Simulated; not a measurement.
SrZr2SnO6. A set of calculations on one system.

Space group Cmmm; the calculation finds a residual pressure of about −2 GPa at this fixed cell. The cell comes from a database of computed structures, not from a measurement.

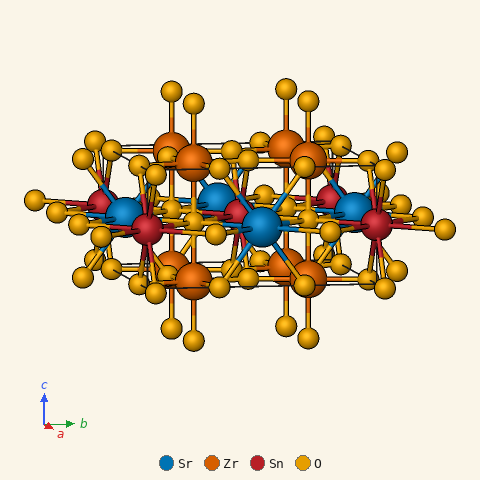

The conventional cell.

```
CELL_PARAMETERS angstrom
8.16543 0.00000 0.00000
0.00000 8.28980 0.00000
0.00000 0.00000 4.23302
ATOMIC_POSITIONS crystal
Sr 0.00000 0.50000 0.50000
Sr 0.50000 0.00000 0.50000
Zr 0.25000 0.25000 0.00000
Zr 0.75000 0.75000 0.00000
Zr 0.25000 0.75000 0.00000
Zr 0.75000 0.25000 0.00000
Sn 0.00000 0.00000 0.50000
Sn 0.50000 0.50000 0.50000
O 0.25000 0.25000 0.50000
O 0.75000 0.75000 0.50000
O 0.25000 0.75000 0.50000
O 0.75000 0.25000 0.50000
O 0.00000 0.68546 0.00000
O 0.50000 0.18546 0.00000
O 0.00000 0.31454 0.00000
O 0.50000 0.81454 0.00000
O 0.31267 0.50000 0.00000
O 0.81267 0.00000 0.00000
O 0.18733 0.00000 0.00000
O 0.68733 0.50000 0.00000
```

The calculation used DFT PBE, scalar-relativistic, plane waves, PAW.

Core electrons are frozen (PAW), so the maps are meaningful between the atoms, not at the nuclei.

### 1. Bonding charge

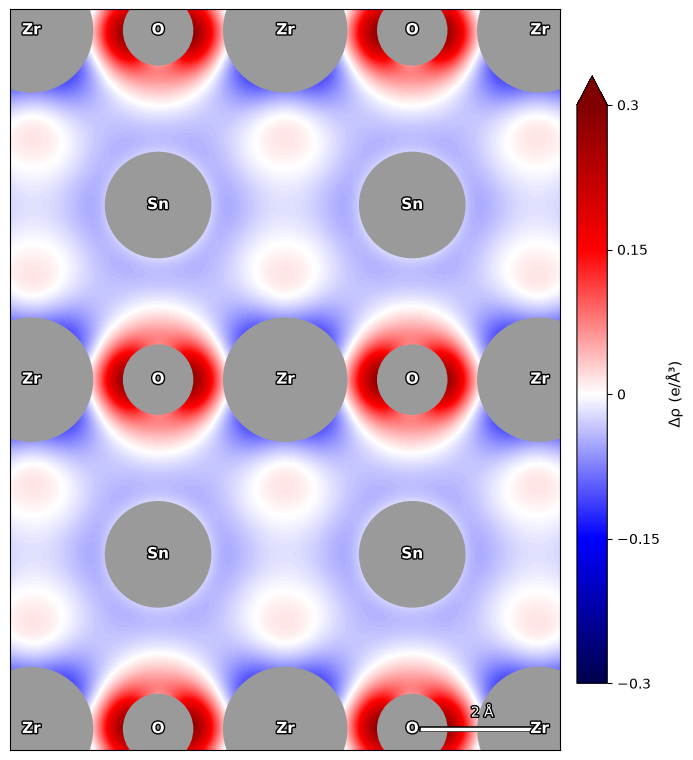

*Density of the crystal less the sum of free-atom densities: a map on the (11̄0) plane of the conventional cell, with grey discs over the atomic cores. Cores are masked to 1.0 Å (Sr), 1.0 Å (Zr), 0.9 Å (Sn) and 0.6 Å (O).*

Q: Read the map: where is density gained and where lost?

A: O–Zr (2.11 Å): Δρ is +0.06 e/Å³ at the midpoint (close to a masked core, so read it with care).
- O–Sr (2.62 Å): Δρ is +0.009 e/Å³ at the midpoint, so little or no bond charge builds up halfway (this contact isn't in the plane drawn).
- Sn–Zr (3.60 Å): Δρ is −0.03 e/Å³ at the midpoint.
- Sr–Zr (3.60 Å): Δρ is −0.03 e/Å³ at the midpoint (this contact isn't in the plane drawn).
- Over the whole cell, outside the masked cores, the largest gain lies at the edge of the masked core of O, and the largest loss lies at the edge of the masked core of Zr.
- In all about 0.30 e an atom is rearranged against the free atoms.
- Bader charges: Sr +1.60, Zr +2.56, Sn +1.35 and O −1.34 e.

### 2. States by energy

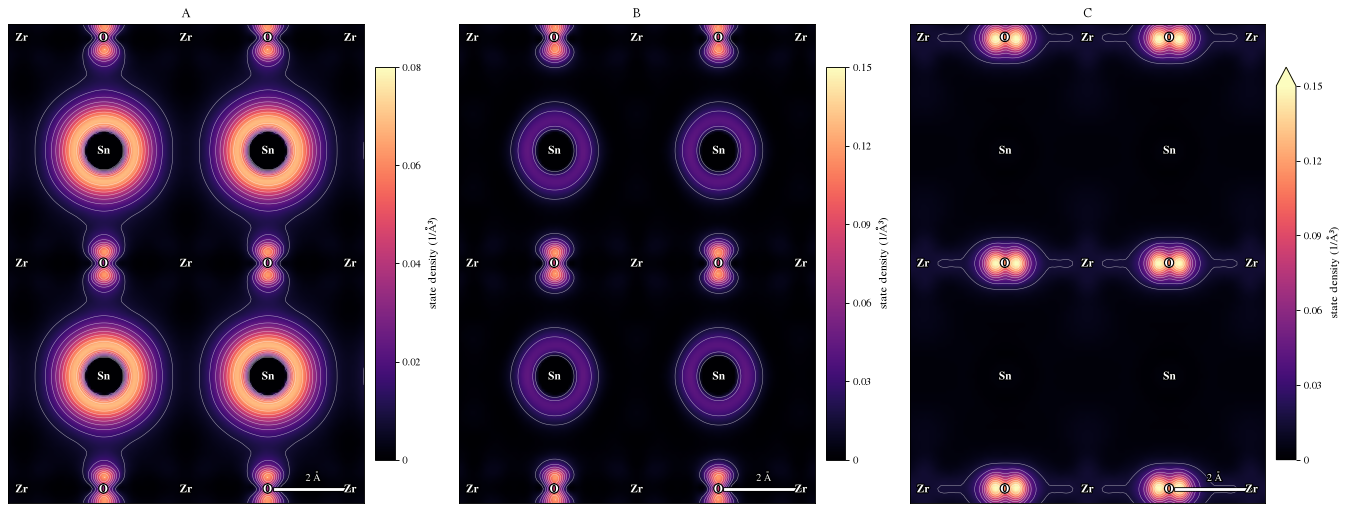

SrZr2SnO6: densities of the states in three energy windows, on the (110) plane of the conventional cell.

Q: The windows, about the valence-band maximum, are −7.2 to −6.0 eV, −4.9 to −3.2 eV and −0.6 to 0.0 eV. Which panel shows which?

A: Panel A: −7.2 to −6.0 eV, a separate group of bands, mainly Sn 5s (55 %), O 2p (30 %) and Zr 4d (10 %).
Panel B: −0.6 to 0.0 eV, the top of the valence band, mainly O 2p (65 %) and Sn 5s (30 %).
Panel C: −4.9 to −3.2 eV, the lower third of the upper valence band, mainly O 2p (70 %) and Zr 4d (20 %).
The characters are Löwdin shares on a minimal set of atomic orbitals.

### 3. Moving an atom

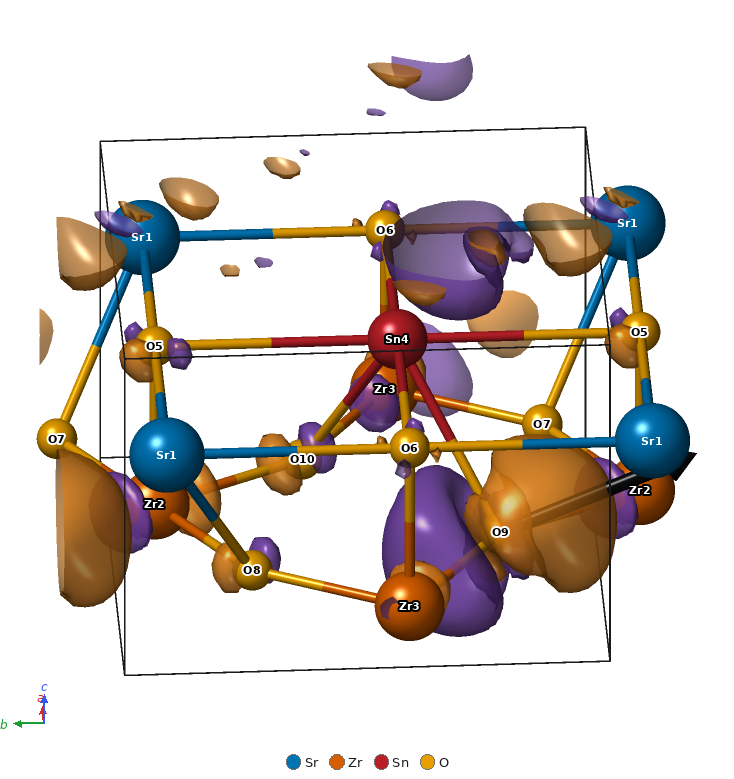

*O9 was moved by 0.10 Å roughly along [0 −2 1] in the axes of the cell drawn (arrow, not to scale). Change of the density less the rigid motion of the neutral atom's own density: orange surfaces at +0.006 and purple ones at −0.006 e/Å³, in the cell of the calculation (origin moved) seen at an oblique angle.*

Q: How do the electrons respond beyond following the atom?

A: About 0.11 e is rearranged in the cell. Outside the cores the largest gain, 0.06 e/Å³, lies 0.7 Å from an oxygen nucleus, and the largest loss, 0.04 e/Å³, lies 0.9 Å from an oxygen nucleus and 1.4 Å from a zirconium one.

Q: How much does the computed force on the atom change?

A: The force on it changes by 0.81 eV/Å along the move, against it: a stiffness of about 8.1 eV/Å² for this sublattice shift.

Timing: 3 timed runs behind this (inputs of 10 atoms) took 38 s to 2.7 min of wall time each, on 2 threads of Arm Neoverse N1. Launch command: `dft run input.yaml --threads 2 --pin off --max-ram 4096MiB --backend cpu --events-out ev --progress --plain --runs-dir out`. The hosts were shared, and the program was a development build.
